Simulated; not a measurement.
# Light absorbed by a sheet of CaI₂

A sheet of CaI₂, a = 4.541 Å in the plane. Its cell was built from a single layer of MgI₂, with all Mg replaced by Ca. The program computed the response with PBE, for independent particles, on a mesh of 12 × 12 × 1 k-points, with Gaussian lines of 0.08 eV full width, widened afterwards by a Gaussian of 0.20 eV. The curve is for a free sheet in a vacuum, with light falling on it at a right angle.

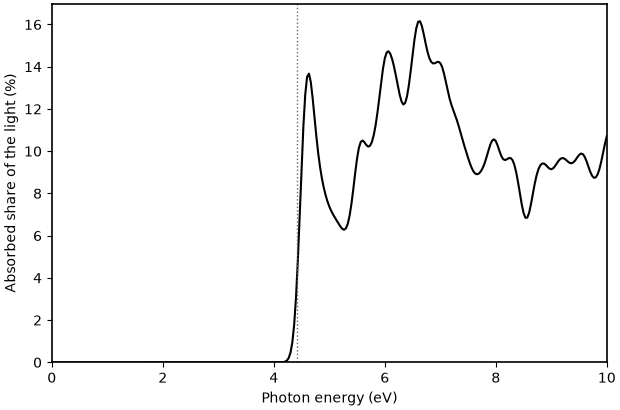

The dotted line marks the smallest vertical gap on the mesh, 4.41 eV. In the range drawn absorption is strongest at 6.6 eV, where the sheet takes up 16.2 % of the light. The first maximum lies at 4.6 eV with 13.7 %. At 5 eV it absorbs 7.4 %.

The attraction between electron and hole, which binds excitons especially strongly in sheets, is left out. Local fields are left out too. The smallest gap of all, 3.95 eV on the mesh, is indirect; the weak absorption that sets in there needs phonons and is missing here. PBE as a rule gives too small a gap, which the missing attraction, strong in sheets, offsets in part. Spin–orbit coupling, sizeable for I, isn't included. Whether the sheet is stable in this form isn't tested.

The run (SCF and optical response, PBE, CaI2, 3 atoms, k-mesh 7×7×1, cutoff 420 eV, dense mesh 12×12×1) took 39 s on 4 threads of Arm Neoverse V2, shared host.
